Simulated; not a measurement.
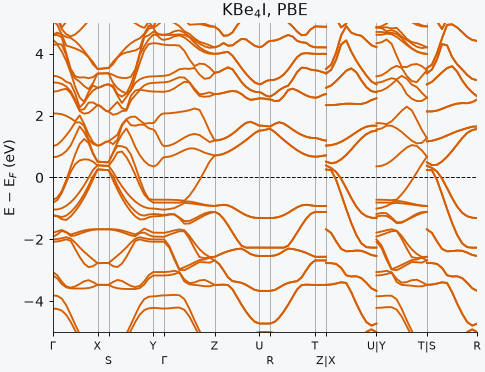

What does this figure show?

Band structure of KBe$_{4}$I, space group Pmn2_1, 12 atoms in the cell. Computed with an electronic-structure code: DFT PBE, scalar-relativistic, plane waves, PAW, no spin polarisation, 10×4×10 k mesh, 420 eV cutoff, Gaussian smearing of 0.1 eV. Energies are counted from the Fermi level.

A metal: 5 bands cross the Fermi level along this path. Bands cross the Fermi level on Γ–X, S–Y, Γ–Z, X–U, Y–T and S–R, and not on X–S, Y–Γ, Z–U, U–R, R–T and T–Z. At T the nearest levels lie 0.92 eV below and 0.67 eV above the Fermi level.

The structure is an invented one, so it need not be a known or stable phase.

Run time: the PBE single point behind this (12 atoms in its input) took 3.5 min (wall time) on one thread of AMD EPYC 9R45 (Zen 5), with a peak memory of 2.1 GiB. The host was shared with other jobs. The program was a development build.
